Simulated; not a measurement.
**The complex V_N-V_Al in AlN (F-43m) at charge −2**

One charge state (−2) of a complex in AlN (F-43m), run in a cell of 54 host atoms with 1 N and 1 Al taken out.

Main program and level: unnamed code; plane-wave PAW DFT, r2SCAN; relaxation and single points of a defect supercell at fixed charge in a uniform background.

## (1) Set-up

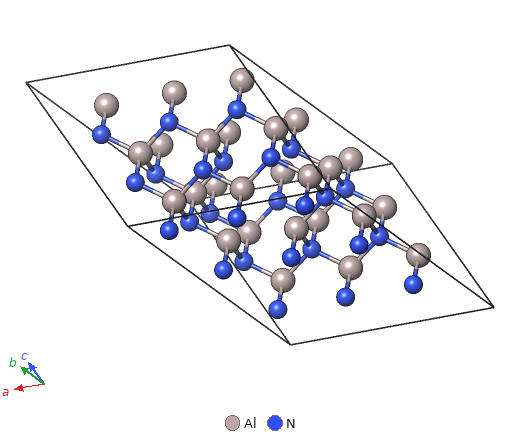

The starting structure, seen from a free direction (aluminium light grey, nitrogen blue).

The cell holds 52 atoms: 26 Al and 26 N. Its edges and angles: a = 9.269 Å, b = 9.269 Å, c = 9.269 Å, α = 60.0°, β = 60.0°, γ = 60.0°. It derives from AlN (space group F-43m). Nearest the centre at fractional (0.375, 0.375, 0.542): Al27 at 2.38 Å, Al31 at 2.38 Å, Al43 at 2.38 Å, N12 at 2.38 Å, N24 at 2.38 Å, N28 at 2.38 Å, N16 at 3.23 Å, N10 at 3.23 Å. The cell carries charge −2.

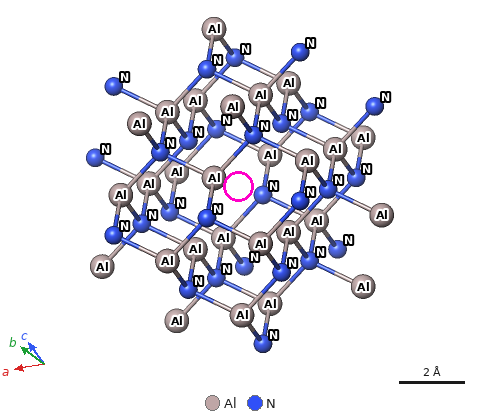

The atoms within 5 Å of the centre. A ring marks the centre wherever it is empty.

Coordinates:

```xyz
52
Lattice="0.0000 6.5542 6.5542 6.5542 0.0000 6.5542 6.5542 6.5542 0.0000" Properties=species:S:1:pos:R:3 pbc="T T T"
Al    0.0000    0.0000    0.0000
N     1.0924    1.0924    1.0924
Al    2.1847    2.1847    0.0000
N     3.2771    3.2771    1.0924
Al    4.3695    4.3695    0.0000
N     5.4618    5.4618    1.0924
Al    2.1847    0.0000    2.1847
N     3.2771    1.0924    3.2771
Al    4.3695    2.1847    2.1847
N     5.4618    3.2771    3.2771
Al    6.5542    4.3695    2.1847
N     7.6466    5.4618    3.2771
Al    4.3695    0.0000    4.3695
N     5.4618    1.0924    5.4618
Al    6.5542    2.1847    4.3695
N     7.6466    3.2771    5.4618
Al    8.7389    4.3695    4.3695
N     9.8313    5.4618    5.4618
Al    0.0000    2.1847    2.1847
N     1.0924    3.2771    3.2771
Al    2.1847    4.3695    2.1847
N     3.2771    5.4618    3.2771
Al    4.3695    6.5542    2.1847
N     5.4618    7.6466    3.2771
Al    2.1847    2.1847    4.3695
N     3.2771    3.2771    5.4618
Al    4.3695    4.3695    4.3695
N     7.6466    7.6466    5.4618
Al    4.3695    2.1847    6.5542
N     5.4618    3.2771    7.6466
Al    6.5542    4.3695    6.5542
N     7.6466    5.4618    7.6466
Al    8.7389    6.5542    6.5542
N     9.8313    7.6466    7.6466
Al    0.0000    4.3695    4.3695
N     1.0924    5.4618    5.4618
Al    2.1847    6.5542    4.3695
N     3.2771    7.6466    5.4618
Al    4.3695    8.7389    4.3695
N     5.4618    9.8313    5.4618
Al    2.1847    4.3695    6.5542
N     3.2771    5.4618    7.6466
Al    4.3695    6.5542    6.5542
N     5.4618    7.6466    7.6466
Al    6.5542    8.7389    6.5542
N     7.6466    9.8313    7.6466
Al    4.3695    4.3695    8.7389
N     5.4618    5.4618    9.8313
Al    6.5542    6.5542    8.7389
N     7.6466    7.6466    9.8313
Al    8.7389    8.7389    8.7389
N     9.8313    9.8313    9.8313
```

The host's dielectric constants go in as inputs: 4.64 for the electrons alone, 8.51 with the ions, computed on the host (DFPT, PBEsol, on the r2SCAN cell), and a cell off the functional's own equilibrium shifts the ionic part.

The cell's shortest repeat is 9.3 Å.

Spin is on, and the cell's moment is fixed at 2 μB.

## (2) Relaxing the atoms, r2SCAN

Each atom starts 0.05 Å or so off its site in a random direction: a symmetric start keeps its symmetry, and would miss off-centre moves and Jahn–Teller distortions. Forces are taken at one point at (¼, ¼, ¼). The cell holds 2 electrons more than the neutral one, with a uniform background that keeps it neutral on the whole. The moment is locked at 2 μB to get this spin state; other moments, where tried, are runs of their own.

File qm2_M2.relax/input.yaml:

```yaml
crystal:
  lattice:
    - [0.0, 6.55418986, 6.55418986]
    - [6.55418986, 0.0, 6.55418986]
    - [6.55418986, 6.55418986, 0.0]
  atoms:
    - { symbol: Al, position: [0.0, 0.0, 0.0] }
    - { symbol: "N", position: [0.08333333, 0.08333333, 0.08333333] }
    - { symbol: Al, position: [0.0, 0.0, 0.33333333] }
    - { symbol: "N", position: [0.08333333, 0.08333333, 0.41666667] }
    - { symbol: Al, position: [0.0, 0.0, 0.66666667] }
    - { symbol: "N", position: [0.08333333, 0.08333333, 0.75] }
    - { symbol: Al, position: [0.0, 0.33333333, 0.0] }
    - { symbol: "N", position: [0.08333333, 0.41666667, 0.08333333] }
    - { symbol: Al, position: [0.0, 0.33333333, 0.33333333] }
    - { symbol: "N", position: [0.08333333, 0.41666667, 0.41666667] }
    - { symbol: Al, position: [0.0, 0.33333333, 0.66666667] }
    - { symbol: "N", position: [0.08333333, 0.41666667, 0.75] }
    - { symbol: Al, position: [0.0, 0.66666667, 0.0] }
    - { symbol: "N", position: [0.08333333, 0.75, 0.08333333] }
    - { symbol: Al, position: [0.0, 0.66666667, 0.33333333] }
    - { symbol: "N", position: [0.08333333, 0.75, 0.41666667] }
    - { symbol: Al, position: [0.0, 0.66666667, 0.66666667] }
    - { symbol: "N", position: [0.08333333, 0.75, 0.75] }
    - { symbol: Al, position: [0.33333333, 0.0, 0.0] }
    - { symbol: "N", position: [0.41666667, 0.08333333, 0.08333333] }
    - { symbol: Al, position: [0.33333333, 0.0, 0.33333333] }
    - { symbol: "N", position: [0.41666667, 0.08333333, 0.41666667] }
    - { symbol: Al, position: [0.33333333, 0.0, 0.66666667] }
    - { symbol: "N", position: [0.41666667, 0.08333333, 0.75] }
    - { symbol: Al, position: [0.33333333, 0.33333333, 0.0] }
    - { symbol: "N", position: [0.41666667, 0.41666667, 0.08333333] }
    - { symbol: Al, position: [0.33333333, 0.33333333, 0.33333333] }
    - { symbol: "N", position: [0.41666667, 0.41666667, 0.75] }
    - { symbol: Al, position: [0.33333333, 0.66666667, 0.0] }
    - { symbol: "N", position: [0.41666667, 0.75, 0.08333333] }
    - { symbol: Al, position: [0.33333333, 0.66666667, 0.33333333] }
    - { symbol: "N", position: [0.41666667, 0.75, 0.41666667] }
    - { symbol: Al, position: [0.33333333, 0.66666667, 0.66666667] }
    - { symbol: "N", position: [0.41666667, 0.75, 0.75] }
    - { symbol: Al, position: [0.66666667, 0.0, 0.0] }
    - { symbol: "N", position: [0.75, 0.08333333, 0.08333333] }
    - { symbol: Al, position: [0.66666667, 0.0, 0.33333333] }
    - { symbol: "N", position: [0.75, 0.08333333, 0.41666667] }
    - { symbol: Al, position: [0.66666667, 0.0, 0.66666667] }
    - { symbol: "N", position: [0.75, 0.08333333, 0.75] }
    - { symbol: Al, position: [0.66666667, 0.33333333, 0.0] }
    - { symbol: "N", position: [0.75, 0.41666667, 0.08333333] }
    - { symbol: Al, position: [0.66666667, 0.33333333, 0.33333333] }
    - { symbol: "N", position: [0.75, 0.41666667, 0.41666667] }
    - { symbol: Al, position: [0.66666667, 0.33333333, 0.66666667] }
    - { symbol: "N", position: [0.75, 0.41666667, 0.75] }
    - { symbol: Al, position: [0.66666667, 0.66666667, 0.0] }
    - { symbol: "N", position: [0.75, 0.75, 0.08333333] }
    - { symbol: Al, position: [0.66666667, 0.66666667, 0.33333333] }
    - { symbol: "N", position: [0.75, 0.75, 0.41666667] }
    - { symbol: Al, position: [0.66666667, 0.66666667, 0.66666667] }
    - { symbol: "N", position: [0.75, 0.75, 0.75] }
  host:
    repeats: [3, 3, 3]
    atoms:
      - { symbol: Al, position: [0.0, 0.0, 0.0] }
      - { symbol: "N", position: [0.25, 0.25, 0.25] }
total_charge: -2
basis:
  ecutwfc: 500
  xc_grid: 2
hamiltonian:
  xc: r2scan
  pseudopotentials: { kind: paw, paw: { folder: soft_1 } }
kpoints:
  mp_grid: { grid: [1, 1, 1], shift: [0.25, 0.25, 0.25] }
magnetization:
  spin_polarized: true
  initial_magnetization: 2
  spin_locking: { lock_magnetization: hard }
scf:
  occupations: { method: fixed }
  max_iter: 80
output:
  forces: true
  charged_corrections:
    epsilon: 4.64
    static_epsilon: 8.51
    defect_position: [0.375, 0.375, 0.541667]
relax:
  f_tol: 0.02
  max_steps: 80
  random_displacement: { amplitude: 0.05, seed: 3562 }
checkpoint:
  write: "../qm2_M2.relax.run"
  compress: false
  write_wavefunctions: true
  write_every: 100000
```

Command:

```bash
dft run input.yaml --threads 4 --pin off --max-ram 7536MiB --backend cpu --events-out ev --progress --plain --runs-dir out
```

Numbers of over 12 decimals in the logs are rounded to 6 here.

Output:

```text
[... repeated set-up lines and file paths are left out, and long positions are rounded to six places ...]
Warning: This run holds its total moment fixed (magnetization.spin_locking.lock_magnetization: hard) and mixes its density by anderson or broyden (scf.mixing.algorithm, typed or taken by auto). [...]
Engine: dft, aarch64-unknown-linux-gnu
Pseudopotentials: kind: paw
Pseudopotential: Al, paw, valence charge 3, recommended cutoff 500 eV (meta_gga), soft_1/Al.paw
Pseudopotential: N, paw, valence charge 5, recommended cutoff 500 eV (meta_gga), soft_1/N.paw
Functional definition: r2SCAN
  parameter k0 = 0.174
  parameter k1 = 0.065
  parameter a1 = 4.9479
  exchange = r2scan_x(k0 = k0, k1 = k1, a1 = a1)
  correlation = r2scan_c
Crystal: 52 atoms, lattice volume = 563.102 Å³
Basis set: ecut = 500 eV, 14331 PW (Γ), exchange–correlation on 144×144×144 points (8 copies of the dense FFT grid, shifted against one another)
Bands: 158, of which v1, the nominal top of the filled ones, is band 105 counted from 1 (104 counted from 0)
Symmetry: 1 space group operations
k-points: 1
Non-local potential: Al, projectors of the file, l = 0: 2, l = 1: 2, l = 2: 1
Non-local potential: N, projectors of the file, l = 0: 2, l = 1: 2, l = 2: 1
PAW form: soft (Blöchl's): semilocal exchange-correlation on the pseudo side does not see the compensation charge
PAW frozen core: Al, regenerated for the run's functional (the file was generated under x = pbe(κ = 0.804, μ = 0.219515), c = pbe(β = 0.066725))
PAW frozen core: N, regenerated for the run's functional (the file was generated under x = pbe(κ = 0.804, μ = 0.219515), c = pbe(β = 0.066725))
PAW one-centre angular grid: Al, 302 points (default); XC on 160 Gauss nodes
PAW one-centre angular grid: N, 302 points (default); XC on 160 Gauss nodes
Initial density: superposition of atomic densities (chi_scale 0.1, normalization cell, long waves kept (reshape's long-wave potential 0.14 eV rms))
Starting moments: Σ|m| = 2 μB on 52 of 52 sites
Initial wavefunctions: pseudopotential atomic-orbital guess
Functional: x = r2scan, c = r2scan; τ floored in thin density (d = 2e-4 eV/Å³)
SCF iter   1: F=—  HF=-24129.597953 eV  |F-HF|=—  |Δ(HF+E_count)|=         —  Δρ=6.23e-2 (↑6.06e-2 ↓6.23e-2)  dr2=1.09e2  dr2_τ=3.30e0  dr2_m=1.08e-1  M=2.000 μB ∫|m|=2.003 μB  β_m=1.20  ethr=3.10e-3  ⟨swp⟩=5.0  Hψ=1038  notcnv=0  defer=100
preconditioner: auto → Resta (q_TF=auto, 2.315 Å⁻¹)  ε∞=3.3  [insulator: Δε(μ)=0.340 eV  Ē_g=14.915 eV  n_scr=112 (ndim 8)  ℏωp=22.7 eV  f_vac=0.000  ε∞_Penn≈3.3]
spin=Collinear: Resta preconditioning applied to the charge; magnetization (m = ρ↑ − ρ↓) channel mixes plain (no charge-response kernel on spin).
SCF iter   2: F=—  HF=-24110.455761 eV  |F-HF|=—  |Δ(HF+E_count)|=    1.91e1  Δρ=3.24e-2 (↑3.24e-2 ↓3.21e-2)  dr2=2.90e1  dr2_τ=2.45e-1  dr2_m=1.22e-2  M=2.000 μB ∫|m|=2.093 μB  β_m=1.20  ethr=3.10e-3  ⟨swp⟩=3.0  Hψ=557  notcnv=0  defer=101  κ⁻¹=1.0e0(r=1)
SCF iter   3: F=—  HF=-24107.923002 eV  |F-HF|=—  |Δ(HF+E_count)|=    2.53e0  Δρ=2.04e-2 (↑1.71e-2 ↓2.04e-2)  dr2=5.69e0  dr2_τ=6.09e-2  dr2_m=1.32e-1  M=2.000 μB ∫|m|=2.195 μB  β_m=1.20  ethr=3.10e-3  ⟨swp⟩=3.0  Hψ=499  notcnv=0  defer=100  κ⁻¹=7.1e-2(r=2)
SCF iter   4: F=—  HF=-24108.568395 eV  |F-HF|=—  |Δ(HF+E_count)|=   6.45e-1  Δρ=1.40e-2 (↑1.28e-2 ↓1.40e-2)  dr2=3.15e0  dr2_τ=2.62e-2  dr2_m=1.39e-2  M=2.000 μB ∫|m|=2.226 μB  β_m=1.20  ethr=2.71e-3  ⟨swp⟩=2.0  Hψ=501  notcnv=0  defer=100  κ⁻¹=1.1e-2(r=3)
SCF iter   5: F=—  HF=-24108.522029 eV  |F-HF|=—  |Δ(HF+E_count)|=   4.64e-2  Δρ=5.51e-3 (↑4.99e-3 ↓5.51e-3)  dr2=3.65e-1  dr2_τ=1.02e-2  dr2_m=3.07e-2  M=2.000 μB ∫|m|=2.325 μB  β_m=1.20  ethr=1.50e-3  ⟨swp⟩=2.5  Hψ=503  notcnv=0  defer=97  κ⁻¹=2.9e-3(r=4)
SCF iter   6: F=—  HF=-24108.706816 eV  |F-HF|=—  |Δ(HF+E_count)|=   1.85e-1  Δρ=1.43e-2 (↑2.76e-3 ↓1.43e-2)  dr2=2.07e0  dr2_τ=2.63e-2  dr2_m=2.45e-1  M=2.000 μB ∫|m|=2.312 μB  β_m=1.20  ethr=1.74e-4  ⟨swp⟩=3.0  Hψ=406  notcnv=0  defer=102  κ⁻¹=2.4e-3(r=5)
SCF iter   7: F=—  HF=-24108.696230 eV  |F-HF|=—  |Δ(HF+E_count)|=   1.06e-2  Δρ=1.33e-2 (↑2.77e-3 ↓1.33e-2)  dr2=1.75e0  dr2_τ=2.35e-2  dr2_m=2.13e-1  M=2.000 μB ∫|m|=2.293 μB  β_m=1.20  ethr=1.74e-4  ⟨swp⟩=1.0  Hψ=332  notcnv=0  defer=100  κ⁻¹=1.9e-4(r=6)
SCF iter   8: F=—  HF=-24108.696114 eV  |F-HF|=—  |Δ(HF+E_count)|=   1.15e-4  Δρ=1.25e-2 (↑2.67e-3 ↓1.25e-2)  dr2=1.55e0  dr2_τ=2.10e-2  dr2_m=1.88e-1  M=2.000 μB ∫|m|=2.283 μB  β_m=1.20  ethr=1.74e-4  ⟨swp⟩=1.5  Hψ=221  notcnv=0  defer=96  κ⁻¹=2.4e-5(r=7)
SCF iter   9: F=—  HF=-24108.741328 eV  |F-HF|=—  |Δ(HF+E_count)|=   4.52e-2  Δρ=2.37e-2 (↑2.01e-3 ↓2.37e-2)  dr2=5.42e0  dr2_τ=7.82e-2  dr2_m=7.14e-1  M=2.000 μB ∫|m|=2.418 μB  β_m=1.20  ethr=1.74e-4  ⟨swp⟩=3.0  Hψ=411  notcnv=0  defer=102  κ⁻¹=5.3e-6(r=8)
SCF iter  10: F=—  HF=-24108.757038 eV  |F-HF|=—  |Δ(HF+E_count)|=   1.57e-2  Δρ=2.55e-2 (↑1.86e-3 ↓2.55e-2)  dr2=6.28e0  dr2_τ=9.11e-2  dr2_m=8.36e-1  M=2.000 μB ∫|m|=2.442 μB  β_m=1.20  ethr=1.74e-4  ⟨swp⟩=2.0  Hψ=499  notcnv=0  defer=102  κ⁻¹=1.1e-5(r=8)
[...]
relax step  11: F+E_penalty+E_count = -24111.43308572 eV  Δ(F+E_penalty+E_count) = -1.087e-3 eV  max|allowed force component| = 1.402e-2 eV/Å  Δτ_max = 0.0098 Å  (10 SCF iters, accepted)
NSCF: frozen V_eff on 1 k-points
the band table was solved once a step of the walk had ended and its energy, with any forces and stress, was formed, with the checks that follow a solve (1881 applications of the Hamiltonian). They found nothing against the state; [...]
iter 1 solved again at ethr=2.13e-11 eV; its pass at ethr=3.10e-3 eV (dr2=4.48e-8 eV) is discarded
SCF iter   1: F=—  HF=-24111.433086 eV  |F-HF|=—  |Δ(HF+E_count)|=         —  Δρ=1.72e-6 (↑1.67e-6 ↓1.72e-6)  dr2=4.48e-8  dr2_τ=5.22e-10  dr2_m=6.12e-10  M=2.000 μB ∫|m|=2.269 μB  β_m=1.20  ethr=2.13e-11  ⟨swp⟩=1.0  Hψ=880  notcnv=0
SCF iter   2: F=-24111.433086 eV  HF=-24111.433086 eV  |F-HF|=2.69e-8  |Δ(HF+E_count)|=   2.14e-8  Δρ=1.22e-6 (↑1.18e-6 ↓1.22e-6)  dr2=2.32e-8  dr2_τ=2.53e-10  dr2_m=1.25e-10  M=2.000 μB ∫|m|=2.269 μB  ethr=2.13e-11  ⟨swp⟩=3.0  Hψ=693  notcnv=0
SCF 12 converged in 2 iterations: F = -24111.433086 eV  dr2 = 2.32e-8
NSCF: frozen V_eff on 1 k-points
the band table was solved once a step of the walk had ended and its energy, with any forces and stress, was formed, with the checks that follow a solve (1280 applications of the Hamiltonian). They found nothing against the state; [...]
SCF converged after 2 iterations
Stability not checked: this state was not tested for a lower state beside it, because the mixer in use, unlike msr1, does not test its closes by its own steps (another_mixer; see scf.mixing.algorithm and scf.lower_state_search)
Magnetization: 2.0000 μB (106.0000 up, 104.0000 down)
Absolute magnetization: 2.2765 μB (∫|ρ↑−ρ↓|, with the PAW one-centre terms)
Spin contamination: 0.0202 ħ² per cell (⟨S²⟩ above its minimum at these occupations)
Per-site moments (μB) at R_I (Å): [(0.000670246, 0.779158), (-0.00125726, 0.777774), (0.0006175, 0.777839), [... 49 left out ...]
Free energy (F): -24111.433086 eV
Harris-Foulkes:  -24111.433086 eV  (|F-HF|=2.69e-8)
Internal energy: -24111.433086 eV  (E = F + TS)
E sigma→0 (E₀):  -24111.433086 eV
Fermi energy:    8.932025 (↑ 9.878004, ↓ 7.697870) eV
--- Per-component energies (eV) ---
  E_band       = 228.636464
  E_kinetic    = 4124.103692
  E_local      = -5907.715374  (includes V_loc(G=0)·N_el)
  E_nonlocal   = 1138.916634
  E_hartree    = 2216.532433
  E_xc         = -2516.087021
  E_vxc        = -3082.552648  (∫ρ·V_xc dr)
  E_paw        = -15731.589141  (= ΣΔE_a)
  E_vpaw       = -641.882025  (= ΣTr[D̂ρ^β])
  E_aug_tail   = -0.000127  (compensation charges beyond the density's cutoff)
  E_vtau       = 164.701740  (kinetic-family band-sum trace: ∫τ·v_τ [+ j·A + Jᵃ·Aᵃ] dr)
  E_ewald      = -7433.262686
  E_core_change = -2.331495  (= ΣΔE_core)
  E_smearing   = -0.000000  (= −TS)
  E_closure    = 0.000000  (closes the sum)
  E_deformation_potential = -33.121952  (in the stress; not in F)
  Σ components = -24111.433086   (vs F -24111.433086, Δ=0.00e0)
--- Forces (eV/Å), atoms counted from 1 ---
  atom   1  Al    -0.00023664    -0.00316708    -0.00013716
  atom   2  N      0.00093551     0.00358484    -0.00054577
  [... 9 atoms left out ...]
  atom  12  N      0.00174996     0.00158828     0.00193346
  [... 3 atoms left out ...]
  atom  16  N     -0.00448049    -0.00049211     0.00966689
  [... 7 atoms left out ...]
  atom  24  N     -0.00251818     0.00274109    -0.00009232
  [... 2 atoms left out ...]
  atom  27  Al     0.00303952     0.00063139     0.00655584
  atom  28  N     -0.00104845    -0.00115752    -0.00073405
  [... 2 atoms left out ...]
  atom  31  Al    -0.00032676     0.00065828    -0.00667376
  [... 1 atom left out ...]
  atom  33  Al    -0.00155083    -0.00731353    -0.00393707
  [... 5 atoms left out ...]
  atom  39  Al    -0.00234270     0.00577459     0.00887584
  [... 3 atoms left out ...]
  atom  43  Al    -0.00192075    -0.00437481    -0.00076420
  [... 1 atom left out ...]
  atom  45  Al    -0.00061783     0.00439631     0.00148064
  [... 7 atoms left out ...]
  max |Σ_I F_I| component: 4.02e-3 eV/Å
--- Charged-cell corrections in eV (Makov–Payne, q = -2.000 e, ε = 8.510) ---
  F (periodic)     = -24111.433086  (uncorrected; the corrections below are reported, never added to it)
  E_corr1          = +1.183667  (monopole, q²α_M/2εL)
  F Makov-Payne    = -24110.249419  (F + E_corr1; no measured alignment; for a localised charge, not one spread in a band: unchecked)
  no potential alignment in this run, which stands beside a crystal: run the host's input off dft write-host-input, and read the two finished runs by dft place-levels (neither reads a slab, a wire or a sheet, whose cell leaves a vacuum)
--- Band table (eV) ---
  k-point 0 ↑: bands = ["-9.4207", "-8.6999", "-8.3366", "-8.3089", [... 150 left out ...] "17.5086", "17.8963", "17.9197", "18.0455"]
  k-point 0 ↓: bands = ["-9.3780", "-8.6486", "-8.2847", "-8.2725", [... 150 left out ...] "17.5719", "17.9605", "17.9818", "18.1010"]
--- Relaxed structure (11 steps of the walk, 10 accepted, 0 SCFs on fresh bases) ---
  F+E_penalty+E_count = -24111.43308572 eV   max|allowed force component| = 1.402e-2 eV/Å
  atoms:
    - { symbol: Al, position: [-0.000394, -0.000517, -0.000553] }
    - { symbol: N, position: [0.082310, 0.082127, 0.084615] }
    [... 9 atoms left out ...]
    - { symbol: N, position: [0.054883, 0.425646, 0.759199] }
    [... 3 atoms left out ...]
    - { symbol: N, position: [0.089765, 0.746100, 0.415395] }
    [... 7 atoms left out ...]
    - { symbol: N, position: [0.423113, 0.060790, 0.756854] }
    [... 2 atoms left out ...]
    - { symbol: Al, position: [0.337568, 0.336593, 0.332621] }
    - { symbol: N, position: [0.423330, 0.424713, 0.754764] }
    [... 2 atoms left out ...]
    - { symbol: Al, position: [0.353070, 0.650164, 0.331326] }
    [... 1 atom left out ...]
    - { symbol: Al, position: [0.334913, 0.661864, 0.668471] }
    [... 5 atoms left out ...]
    - { symbol: Al, position: [0.663079, 0.004855, 0.665456] }
    [... 3 atoms left out ...]
    - { symbol: Al, position: [0.649508, 0.352504, 0.332154] }
    [... 1 atom left out ...]
    - { symbol: Al, position: [0.660660, 0.334770, 0.668564] }
    [... 7 atoms left out ...]
```

The job ended after 6.6 min (4 threads of Arm Neoverse N1, shared host; peak memory 1.7 GiB).

(Part 1 of 2 ends here.)

[Logs are printed without paths, hosts, clocks, repeated set-up lines and the standing remarks that a program may print on its own settings, such as how far it seeks lower states.]

[Hosts, paths, dates, database ids (printed as entryN), source tags and the programs' standing remarks are cut or masked in the printed files.]

[A defect's name tells the site on which it was built; relaxed atoms can leave that site.]

[For some hosts the program warned that the k-mesh of the response run may be too coarse for force constants and the static dielectric constant; such warnings are not shown here.]
